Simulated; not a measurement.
# SiH3O (doublet): wB97M-V, B2PLYP over a scan of the distance Si1–O2, cc-pVDZ

Aim: run SiH3O (doublet) with these functionals over a scan of the distance Si1–O2, and hold them against the top wave-function level at the same points.

Method: cc-pVDZ, all electrons in the functionals, frozen cores in the correlation of double hybrids and RPA; program: unnamed code, Gaussian basis.

The runs, in order: wB97M-V, B2PLYP, at 1.341 Å; 1.507 Å; 1.657 Å; 1.792 Å; 2.071 Å; 2.254 Å; 2.695 Å; 3.000 Å; 3.710 Å; 4.466 Å; 5.526 Å.

26 further runs of the same task are left out: 1 for a mislabelled method, 1 for a known fault of the program, 20 that didn't finish, 4 set aside as unsound or not needed.

### 1 What is computed

The geometry derives from a PBE0/def2-TZVP stationary point (not a proven minimum). One bond is set to the value named and the two fragments are kept rigid.

5 atoms, charge 0, spin multiplicity 2.

Atoms are counted from 1 here; the program's logs count them from 0.

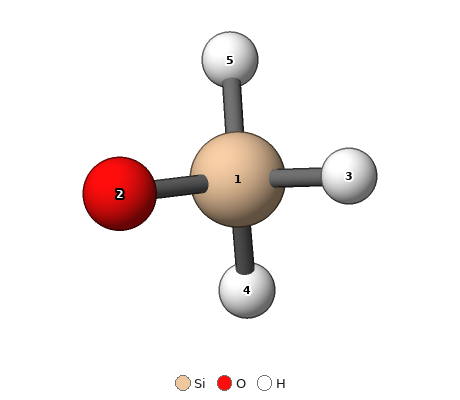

The structure; silicon light orange, oxygen red, hydrogen white; atoms are numbered from 1 in the order of the file.

No dispersion term is added; wB97M-V holds VV10 nonlocal correlation.

The geometry shown and the zero of energy belong to the point 1.657 Å. The yardstick, UCCSDT(Q), and other wave-function levels (R restricted, U unrestricted, valence and pair active spaces) come from earlier runs.

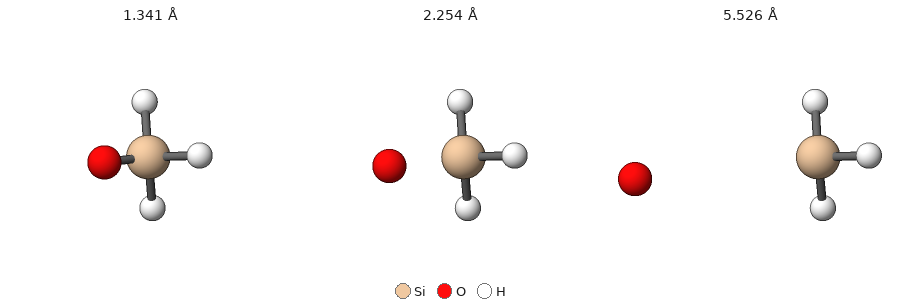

Three points of the scan; sticks are drawn by distance.

### 2 wB97M-V, 1.341 Å

The input, in.yaml:

```yaml
crystal:
  periodic: [false, false, false]
  atoms:
    - {symbol: Si, position_ang: [0.002367, 0.000000, 0.425322]}
    - {symbol: O, position_ang: [-0.018685, 0.000001, -0.915512]}
    - {symbol: H, position_ang: [1.474576, -0.000114, 0.675728]}
    - {symbol: H, position_ang: [-0.621874, 1.217950, 1.002618]}
    - {symbol: H, position_ang: [-0.622062, -1.217854, 1.002618]}
basis:
  gaussian: {orbitals: cc-pVDZ}
magnetization: {spin_polarized: true, initial_magnetization: 1}
hamiltonian: {xc: {name: wB97M-V}}
output: {forces: true, orbitals: {seedname: orbitals}}
```

The run is started by

```sh
> dft run in.yaml --threads 1 --pin off --events-out ev --progress --plain --max-ram 2393MiB
```

The log of the run:

```text
Functional definition: wB97M-V
  name "wB97M-V"
  cite "Mardirossian & Head-Gordon, J. Chem. Phys. 144, 214110 (2016) doi:10.1063/1.4952647"
  cite "Becke, J. Chem. Phys. 107, 8554 (1997) doi:10.1063/1.475007"
  cite "Vydrov & Van Voorhis, J. Chem. Phys. 133, 244103 (2010) doi:10.1063/1.3521275"
  # Of w^i u^j: cxij and so on, Table III.
  parameter omega = 0.3/bohr
  parameter cx = 0.15
  parameter cx01 = 1.007
  parameter cx10 = 0.259
  parameter css00 = 0.443
  parameter css04 = -1.437
  parameter css10 = -4.535
  parameter css20 = -3.390
  parameter css43 = 4.278
  parameter cos00 = 1.000
  parameter cos10 = 1.358
  parameter cos20 = 2.924
  parameter cos21 = -8.812
  parameter cos60 = -1.390
  parameter cos61 = 9.142
  parameter b = 6.0
  parameter c = 0.01
  gx(w, u) = 1 - cx + cx01*u + cx10*w
  gss(w, u) = css00 + css04*u^4 + css10*w + css20*w^2 + css43*w^4*u^3
  gos(w, u) = cos00 + cos10*w + (cos20 + cos21*u)*w^2 + (cos60 + cos61*u)*w^6
  exchange = spin_sum(e_x_unif_sr(omega)*gx(b97_w, b97_u_x)) + cx*exact_x_sr(omega) + exact_x_lr(omega)
  correlation = spin_sum(e_c_pw_mod_same_spin*gss(b97_w, b97_u_same))
      + integral(e_c_pw_mod_opposite_spin*gos(b97_w_opposite, b97_u_opposite)) + vv10(b, c)
441 factors; integrals over basis functions are off by at most 9.3e-4 eV
148 factors; integrals over basis functions are off by at most 7.2e-6 eV
mean field evaluation 1: about -9960.5430 eV, gradient 3.9e1 eV
mean field evaluation 2: about -9955.3556 eV, gradient 5.6e1 eV
mean field evaluation 4: about -9966.8626 eV, gradient 1.4e0 eV
mean field evaluation 8: about -9966.9597 eV, gradient 1.4e-1 eV
mean field evaluation 16: about -9966.9603 eV, gradient 5.9e-4 eV
mean field evaluation 32: about -9966.9603 eV, gradient 1.8e-5 eV
mean field -9966.96028817 eV, -366.2790347418 hartree, gradient 1.8e-5 eV, S^2 0.756928; 1 other end points of the search recorded, 0 dependent functions left out
the calculation of the forces begins
reference -9966.96032041 eV, -366.2790359268 hartree; 13, 12 occupied and 34, 35 virtual orbitals, 441 factors
Total energy: -9966.96032041 eV, -366.2790359268 hartree
Atom 0 at     0.002367     0.000000     0.425322 Å, force    -1.065894     0.000085    23.278472 eV/Å
Atom 1 at    -0.018685     0.000001    -0.915512 Å, force     0.138773    -0.000013   -24.540438 eV/Å
Atom 2 at     1.474576    -0.000114     0.675728 Å, force     0.745594    -0.000058     0.179669 eV/Å
Atom 3 at    -0.621874     1.217950     1.002618 Å, force     0.090787     0.302210     0.541148 eV/Å
Atom 4 at    -0.622062    -1.217854     1.002618 Å, force     0.090740    -0.302224     0.541148 eV/Å
Dipole moment:     0.109514    -0.000008     0.320549 e Å
```

Wall time 12 s (1 thread of Arm Neoverse V1, shared host).

From the report: ⟨S²⟩ of the determinant 0.757 (pure doublet: 0.75).

### 3 wB97M-V, 1.507 Å

The input, in.yaml:

```yaml
crystal:
  periodic: [false, false, false]
  atoms:
    - {symbol: Si, position_ang: [0.003252, 0.000000, 0.481694]}
    - {symbol: O, position_ang: [-0.020406, 0.000002, -1.025121]}
    - {symbol: H, position_ang: [1.475461, -0.000114, 0.732100]}
    - {symbol: H, position_ang: [-0.620989, 1.217950, 1.058990]}
    - {symbol: H, position_ang: [-0.621177, -1.217854, 1.058990]}
basis:
  gaussian: {orbitals: cc-pVDZ}
magnetization: {spin_polarized: true, initial_magnetization: 1}
hamiltonian: {xc: {name: wB97M-V}}
output: {orbitals: {seedname: orbitals}}
```

Launched as before.

The log of the run, shortened:

```text
Functional definition: wB97M-V
  name "wB97M-V"
  cite "Mardirossian & Head-Gordon, J. Chem. Phys. 144, 214110 (2016) doi:10.1063/1.4952647"
  cite "Becke, J. Chem. Phys. 107, 8554 (1997) doi:10.1063/1.475007"
  cite "Vydrov & Van Voorhis, J. Chem. Phys. 133, 244103 (2010) doi:10.1063/1.3521275"
  # Of w^i u^j: cxij and so on, Table III.
[...]
  gx(w, u) = 1 - cx + cx01*u + cx10*w
[...]
438 factors; integrals over basis functions are off by at most 1.0e-3 eV
148 factors; integrals over basis functions are off by at most 7.1e-6 eV
[...]
mean field -9969.48761871 eV, -366.3719124263 hartree, gradient 3.8e-6 eV, S^2 0.755185; 1 other end points of the search recorded, 0 dependent functions left out
reference -9969.48765100 eV, -366.3719136128 hartree; 13, 12 occupied and 34, 35 virtual orbitals, 438 factors
Total energy: -9969.48765100 eV, -366.3719136128 hartree
```

Wall time 11 s (1 thread of Arm Neoverse V1, shared host).

From the report: ⟨S²⟩ of the determinant 0.755 (pure doublet: 0.75).

### 4 wB97M-V, 1.657 Å

The input, in.yaml:

```yaml
crystal:
  periodic: [false, false, false]
  atoms:
    - {symbol: Si, position_ang: [0.004053, 0.000000, 0.532729]}
    - {symbol: O, position_ang: [-0.021964, 0.000002, -1.124355]}
    - {symbol: H, position_ang: [1.476262, -0.000114, 0.783135]}
    - {symbol: H, position_ang: [-0.620188, 1.217950, 1.110025]}
    - {symbol: H, position_ang: [-0.620376, -1.217854, 1.110025]}
basis:
  gaussian: {orbitals: cc-pVDZ}
magnetization: {spin_polarized: true, initial_magnetization: 1}
hamiltonian: {xc: {name: wB97M-V}}
output: {orbitals: {seedname: orbitals}}
```

The command is unchanged.

The log of the run, shortened:

```text
Functional definition: wB97M-V
  name "wB97M-V"
  cite "Mardirossian & Head-Gordon, J. Chem. Phys. 144, 214110 (2016) doi:10.1063/1.4952647"
  cite "Becke, J. Chem. Phys. 107, 8554 (1997) doi:10.1063/1.475007"
  cite "Vydrov & Van Voorhis, J. Chem. Phys. 133, 244103 (2010) doi:10.1063/1.3521275"
  # Of w^i u^j: cxij and so on, Table III.
[...]
  gx(w, u) = 1 - cx + cx01*u + cx10*w
[...]
439 factors; integrals over basis functions are off by at most 1.1e-3 eV
148 factors; integrals over basis functions are off by at most 9.6e-6 eV
[...]
mean field -9970.13777815 eV, -366.3958053449 hartree, gradient 3.0e-6 eV, S^2 0.753757; 1 other end points of the search recorded, 0 dependent functions left out
reference -9970.13781063 eV, -366.3958065385 hartree; 13, 12 occupied and 34, 35 virtual orbitals, 439 factors
Total energy: -9970.13781063 eV, -366.3958065385 hartree
```

It took 11 s on 1 thread of Arm Neoverse V1, shared host.

From the report: ⟨S²⟩ of the determinant 0.754 (pure doublet: 0.75).

### 5 wB97M-V, 1.792 Å

The input, in.yaml:

```yaml
crystal:
  periodic: [false, false, false]
  atoms:
    - {symbol: Si, position_ang: [0.004771, 0.000000, 0.578475]}
    - {symbol: O, position_ang: [-0.023360, 0.000002, -1.213304]}
    - {symbol: H, position_ang: [1.476980, -0.000114, 0.828881]}
    - {symbol: H, position_ang: [-0.619470, 1.217950, 1.155771]}
    - {symbol: H, position_ang: [-0.619658, -1.217854, 1.155771]}
basis:
  gaussian: {orbitals: cc-pVDZ}
magnetization: {spin_polarized: true, initial_magnetization: 1}
hamiltonian: {xc: {name: wB97M-V}}
output: {forces: true, orbitals: {seedname: orbitals}}
```

Same command.

The log of the run:

```text
Functional definition: wB97M-V
  name "wB97M-V"
  cite "Mardirossian & Head-Gordon, J. Chem. Phys. 144, 214110 (2016) doi:10.1063/1.4952647"
  cite "Becke, J. Chem. Phys. 107, 8554 (1997) doi:10.1063/1.475007"
  cite "Vydrov & Van Voorhis, J. Chem. Phys. 133, 244103 (2010) doi:10.1063/1.3521275"
  # Of w^i u^j: cxij and so on, Table III.
  parameter omega = 0.3/bohr
  parameter cx = 0.15
  parameter cx01 = 1.007
  parameter cx10 = 0.259
  parameter css00 = 0.443
  parameter css04 = -1.437
  parameter css10 = -4.535
  parameter css20 = -3.390
  parameter css43 = 4.278
  parameter cos00 = 1.000
  parameter cos10 = 1.358
  parameter cos20 = 2.924
  parameter cos21 = -8.812
  parameter cos60 = -1.390
  parameter cos61 = 9.142
  parameter b = 6.0
  parameter c = 0.01
  gx(w, u) = 1 - cx + cx01*u + cx10*w
  gss(w, u) = css00 + css04*u^4 + css10*w + css20*w^2 + css43*w^4*u^3
  gos(w, u) = cos00 + cos10*w + (cos20 + cos21*u)*w^2 + (cos60 + cos61*u)*w^6
  exchange = spin_sum(e_x_unif_sr(omega)*gx(b97_w, b97_u_x)) + cx*exact_x_sr(omega) + exact_x_lr(omega)
  correlation = spin_sum(e_c_pw_mod_same_spin*gss(b97_w, b97_u_same))
      + integral(e_c_pw_mod_opposite_spin*gos(b97_w_opposite, b97_u_opposite)) + vv10(b, c)
440 factors; integrals over basis functions are off by at most 1.1e-3 eV
148 factors; integrals over basis functions are off by at most 1.0e-5 eV
mean field evaluation 1: about -9965.7152 eV, gradient 2.8e1 eV
mean field evaluation 2: about -9962.6230 eV, gradient 4.2e1 eV
mean field evaluation 4: about -9969.9887 eV, gradient 1.1e0 eV
mean field evaluation 8: about -9970.0819 eV, gradient 6.5e-2 eV
mean field evaluation 16: about -9970.0821 eV, gradient 2.4e-3 eV
mean field evaluation 32: about -9970.0726 eV, gradient 1.2e0 eV
mean field -9970.08213666 eV, -366.3937605580 hartree, gradient 1.5e-7 eV, S^2 0.753474; 1 other end points of the search recorded, 0 dependent functions left out
the calculation of the forces begins
reference -9970.08216933 eV, -366.3937617583 hartree; 13, 12 occupied and 34, 35 virtual orbitals, 440 factors
Total energy: -9970.08216933 eV, -366.3937617583 hartree
Atom 0 at     0.004771     0.000000     0.578475 Å, force     0.214330    -0.000017    -1.638547 eV/Å
Atom 1 at    -0.023360     0.000002    -1.213304 Å, force    -0.065286     0.000005     1.798293 eV/Å
Atom 2 at     1.476980    -0.000114     0.828881 Å, force    -0.048824     0.000004    -0.001074 eV/Å
Atom 3 at    -0.619470     1.217950     1.155771 Å, force    -0.050106     0.043355    -0.079336 eV/Å
Atom 4 at    -0.619658    -1.217854     1.155771 Å, force    -0.050113    -0.043347    -0.079336 eV/Å
Dipole moment:    -0.020671     0.000002     0.380551 e Å
```

It took 16 s on 1 thread of Arm Neoverse V1, shared host.

From the report: ⟨S²⟩ of the determinant 0.753 (pure doublet: 0.75).

From 1.657 Å: +0.056 eV.

### 6 wB97M-V, 2.071 Å

The input, in.yaml:

```yaml
crystal:
  periodic: [false, false, false]
  atoms:
    - {symbol: Si, position_ang: [0.006259, 0.000000, 0.673220]}
    - {symbol: O, position_ang: [-0.026253, 0.000002, -1.397525]}
    - {symbol: H, position_ang: [1.478468, -0.000114, 0.923626]}
    - {symbol: H, position_ang: [-0.617982, 1.217950, 1.250516]}
    - {symbol: H, position_ang: [-0.618170, -1.217854, 1.250516]}
basis:
  gaussian: {orbitals: cc-pVDZ}
magnetization: {spin_polarized: true, initial_magnetization: 1}
hamiltonian: {xc: {name: wB97M-V}}
output: {forces: true, orbitals: {seedname: orbitals}}
```

Launched as before.

The log of the run:

```text
Functional definition: wB97M-V
  name "wB97M-V"
  cite "Mardirossian & Head-Gordon, J. Chem. Phys. 144, 214110 (2016) doi:10.1063/1.4952647"
  cite "Becke, J. Chem. Phys. 107, 8554 (1997) doi:10.1063/1.475007"
  cite "Vydrov & Van Voorhis, J. Chem. Phys. 133, 244103 (2010) doi:10.1063/1.3521275"
  # Of w^i u^j: cxij and so on, Table III.
  parameter omega = 0.3/bohr
  parameter cx = 0.15
  parameter cx01 = 1.007
  parameter cx10 = 0.259
  parameter css00 = 0.443
  parameter css04 = -1.437
  parameter css10 = -4.535
  parameter css20 = -3.390
  parameter css43 = 4.278
  parameter cos00 = 1.000
  parameter cos10 = 1.358
  parameter cos20 = 2.924
  parameter cos21 = -8.812
  parameter cos60 = -1.390
  parameter cos61 = 9.142
  parameter b = 6.0
  parameter c = 0.01
  gx(w, u) = 1 - cx + cx01*u + cx10*w
  gss(w, u) = css00 + css04*u^4 + css10*w + css20*w^2 + css43*w^4*u^3
  gos(w, u) = cos00 + cos10*w + (cos20 + cos21*u)*w^2 + (cos60 + cos61*u)*w^6
  exchange = spin_sum(e_x_unif_sr(omega)*gx(b97_w, b97_u_x)) + cx*exact_x_sr(omega) + exact_x_lr(omega)
  correlation = spin_sum(e_c_pw_mod_same_spin*gss(b97_w, b97_u_same))
      + integral(e_c_pw_mod_opposite_spin*gos(b97_w_opposite, b97_u_opposite)) + vv10(b, c)
440 factors; integrals over basis functions are off by at most 1.2e-3 eV
148 factors; integrals over basis functions are off by at most 7.2e-6 eV
mean field evaluation 1: about -9966.0880 eV, gradient 2.3e1 eV
mean field evaluation 2: about -9964.4565 eV, gradient 3.3e1 eV
mean field evaluation 4: about -9969.1262 eV, gradient 6.9e-1 eV
mean field evaluation 8: about -9969.1761 eV, gradient 8.0e-2 eV
mean field evaluation 16: about -9969.1766 eV, gradient 2.8e-3 eV
mean field evaluation 32: about -9969.1491 eV, gradient 7.8e-2 eV
mean field -9969.17655249 eV, -366.3604809536 hartree, gradient 6.6e-6 eV, S^2 0.756537; 1 other end points of the search recorded, 0 dependent functions left out
the calculation of the forces begins
reference -9969.17658510 eV, -366.3604821517 hartree; 13, 12 occupied and 34, 35 virtual orbitals, 440 factors
Total energy: -9969.17658510 eV, -366.3604821517 hartree
Atom 0 at     0.006259     0.000000     0.673220 Å, force     0.356188    -0.000028    -3.538447 eV/Å
Atom 1 at    -0.026253     0.000002    -1.397525 Å, force    -0.078998     0.000006     4.076724 eV/Å
Atom 2 at     1.478468    -0.000114     0.923626 Å, force    -0.149752     0.000012    -0.072026 eV/Å
Atom 3 at    -0.617982     1.217950     1.250516 Å, force    -0.063717     0.025176    -0.233125 eV/Å
Atom 4 at    -0.618170    -1.217854     1.250516 Å, force    -0.063721    -0.025166    -0.233125 eV/Å
Dipole moment:    -0.027258     0.000002     0.525989 e Å
```

Run time: 14 s. Hardware: 1 thread of Arm Neoverse V1, shared host.

From the report: ⟨S²⟩ of the determinant 0.757 (pure doublet: 0.75).

From 1.657 Å: +0.961 eV.

### 7 wB97M-V, 2.254 Å

The input, in.yaml:

```yaml
crystal:
  periodic: [false, false, false]
  atoms:
    - {symbol: Si, position_ang: [0.007235, -0.000001, 0.735364]}
    - {symbol: O, position_ang: [-0.028150, 0.000002, -1.518358]}
    - {symbol: H, position_ang: [1.479444, -0.000114, 0.985770]}
    - {symbol: H, position_ang: [-0.617006, 1.217950, 1.312660]}
    - {symbol: H, position_ang: [-0.617194, -1.217854, 1.312660]}
basis:
  gaussian: {orbitals: cc-pVDZ}
magnetization: {spin_polarized: true, initial_magnetization: 1}
hamiltonian: {xc: {name: wB97M-V}}
output: {forces: true, orbitals: {seedname: orbitals}}
```

The command is unchanged.

The log of the run:

```text
Functional definition: wB97M-V
  name "wB97M-V"
  cite "Mardirossian & Head-Gordon, J. Chem. Phys. 144, 214110 (2016) doi:10.1063/1.4952647"
  cite "Becke, J. Chem. Phys. 107, 8554 (1997) doi:10.1063/1.475007"
  cite "Vydrov & Van Voorhis, J. Chem. Phys. 133, 244103 (2010) doi:10.1063/1.3521275"
  # Of w^i u^j: cxij and so on, Table III.
  parameter omega = 0.3/bohr
  parameter cx = 0.15
  parameter cx01 = 1.007
  parameter cx10 = 0.259
  parameter css00 = 0.443
  parameter css04 = -1.437
  parameter css10 = -4.535
  parameter css20 = -3.390
  parameter css43 = 4.278
  parameter cos00 = 1.000
  parameter cos10 = 1.358
  parameter cos20 = 2.924
  parameter cos21 = -8.812
  parameter cos60 = -1.390
  parameter cos61 = 9.142
  parameter b = 6.0
  parameter c = 0.01
  gx(w, u) = 1 - cx + cx01*u + cx10*w
  gss(w, u) = css00 + css04*u^4 + css10*w + css20*w^2 + css43*w^4*u^3
  gos(w, u) = cos00 + cos10*w + (cos20 + cos21*u)*w^2 + (cos60 + cos61*u)*w^6
  exchange = spin_sum(e_x_unif_sr(omega)*gx(b97_w, b97_u_x)) + cx*exact_x_sr(omega) + exact_x_lr(omega)
  correlation = spin_sum(e_c_pw_mod_same_spin*gss(b97_w, b97_u_same))
      + integral(e_c_pw_mod_opposite_spin*gos(b97_w_opposite, b97_u_opposite)) + vv10(b, c)
440 factors; integrals over basis functions are off by at most 1.2e-3 eV
148 factors; integrals over basis functions are off by at most 1.0e-5 eV
mean field evaluation 1: about -9965.6514 eV, gradient 2.2e1 eV
mean field evaluation 2: about -9963.8096 eV, gradient 3.2e1 eV
mean field evaluation 4: about -9968.3661 eV, gradient 4.6e-1 eV
mean field evaluation 8: about -9968.4084 eV, gradient 1.1e-1 eV
mean field evaluation 16: about -9968.4092 eV, gradient 3.3e-3 eV
mean field evaluation 32: about -9968.4092 eV, gradient 8.4e-8 eV
mean field -9968.40921884 eV, -366.3322819619 hartree, gradient 2.3e-8 eV, S^2 0.765403; 1 other end points of the search recorded, 0 dependent functions left out
the calculation of the forces begins
reference -9968.40925105 eV, -366.3322831456 hartree; 13, 12 occupied and 34, 35 virtual orbitals, 440 factors
Total energy: -9968.40925105 eV, -366.3322831456 hartree
Atom 0 at     0.007235    -0.000001     0.735364 Å, force     0.383777    -0.000030    -3.494762 eV/Å
Atom 1 at    -0.028150     0.000002    -1.518358 Å, force    -0.072305     0.000006     4.209784 eV/Å
Atom 2 at     1.479444    -0.000114     0.985770 Å, force    -0.172794     0.000013    -0.122975 eV/Å
Atom 3 at    -0.617006     1.217950     1.312660 Å, force    -0.069337     0.028409    -0.296023 eV/Å
Atom 4 at    -0.617194    -1.217854     1.312660 Å, force    -0.069342    -0.028398    -0.296023 eV/Å
Dipole moment:    -0.023898     0.000002     0.616816 e Å
```

Run time: 23 s. Hardware: 1 thread of Arm Neoverse V1, shared host.

From the report: ⟨S²⟩ of the determinant 0.765 (pure doublet: 0.75).

From 1.657 Å: +1.729 eV.

### 8 wB97M-V, 2.695 Å

The input, in.yaml:

```yaml
crystal:
  periodic: [false, false, false]
  atoms:
    - {symbol: Si, position_ang: [0.009586, -0.000001, 0.885121]}
    - {symbol: O, position_ang: [-0.032722, 0.000003, -1.809547]}
    - {symbol: H, position_ang: [1.481795, -0.000114, 1.135527]}
    - {symbol: H, position_ang: [-0.614655, 1.217949, 1.462417]}
    - {symbol: H, position_ang: [-0.614843, -1.217855, 1.462417]}
basis:
  gaussian: {orbitals: cc-pVDZ}
magnetization: {spin_polarized: true, initial_magnetization: 1}
hamiltonian: {xc: {name: wB97M-V}}
output: {forces: true, orbitals: {seedname: orbitals}}
```

Launched as before.

The log of the run:

```text
Functional definition: wB97M-V
  name "wB97M-V"
  cite "Mardirossian & Head-Gordon, J. Chem. Phys. 144, 214110 (2016) doi:10.1063/1.4952647"
  cite "Becke, J. Chem. Phys. 107, 8554 (1997) doi:10.1063/1.475007"
  cite "Vydrov & Van Voorhis, J. Chem. Phys. 133, 244103 (2010) doi:10.1063/1.3521275"
  # Of w^i u^j: cxij and so on, Table III.
  parameter omega = 0.3/bohr
  parameter cx = 0.15
  parameter cx01 = 1.007
  parameter cx10 = 0.259
  parameter css00 = 0.443
  parameter css04 = -1.437
  parameter css10 = -4.535
  parameter css20 = -3.390
  parameter css43 = 4.278
  parameter cos00 = 1.000
  parameter cos10 = 1.358
  parameter cos20 = 2.924
  parameter cos21 = -8.812
  parameter cos60 = -1.390
  parameter cos61 = 9.142
  parameter b = 6.0
  parameter c = 0.01
  gx(w, u) = 1 - cx + cx01*u + cx10*w
  gss(w, u) = css00 + css04*u^4 + css10*w + css20*w^2 + css43*w^4*u^3
  gos(w, u) = cos00 + cos10*w + (cos20 + cos21*u)*w^2 + (cos60 + cos61*u)*w^6
  exchange = spin_sum(e_x_unif_sr(omega)*gx(b97_w, b97_u_x)) + cx*exact_x_sr(omega) + exact_x_lr(omega)
  correlation = spin_sum(e_c_pw_mod_same_spin*gss(b97_w, b97_u_same))
      + integral(e_c_pw_mod_opposite_spin*gos(b97_w_opposite, b97_u_opposite)) + vv10(b, c)
440 factors; integrals over basis functions are off by at most 1.2e-3 eV
148 factors; integrals over basis functions are off by at most 2.5e-5 eV
mean field evaluation 1: about -9963.2079 eV, gradient 2.4e1 eV
mean field evaluation 2: about -9956.2335 eV, gradient 4.6e1 eV
mean field evaluation 4: about -9966.6541 eV, gradient 1.2e0 eV
mean field evaluation 8: about -9966.7688 eV, gradient 5.1e-1 eV
mean field evaluation 16: about -9966.8139 eV, gradient 6.2e-3 eV
mean field evaluation 32: about -9966.8139 eV, gradient 9.7e-7 eV
mean field evaluation 64: about -9966.8139 eV, gradient 1.1e-8 eV
mean field -9966.81392565 eV, -366.2736560185 hartree, gradient 1.1e-8 eV, S^2 1.061187; 3 other end points of the search recorded, 0 dependent functions left out
the calculation of the forces begins
reference -9966.81395844 eV, -366.2736572236 hartree; 13, 12 occupied and 34, 35 virtual orbitals, 440 factors
Total energy: -9966.81395844 eV, -366.2736572236 hartree
Atom 0 at     0.009586    -0.000001     0.885121 Å, force     0.331503    -0.000025    -1.818145 eV/Å
Atom 1 at    -0.032722     0.000003    -1.809547 Å, force    -0.036016     0.000002     2.596323 eV/Å
Atom 2 at     1.481795    -0.000114     1.135527 Å, force    -0.140778     0.000011    -0.192466 eV/Å
Atom 3 at    -0.614655     1.217949     1.462417 Å, force    -0.077349     0.066804    -0.292856 eV/Å
Atom 4 at    -0.614843    -1.217855     1.462417 Å, force    -0.077360    -0.066792    -0.292856 eV/Å
Dipole moment:    -0.011055     0.000001     0.623238 e Å
```

It took 32 s on 1 thread of Arm Neoverse V1, shared host.

From the report: ⟨S²⟩ of the determinant 1.061 (pure doublet: 0.75).

From 1.657 Å: +3.324 eV.

(Continued in part 2 of 3.)
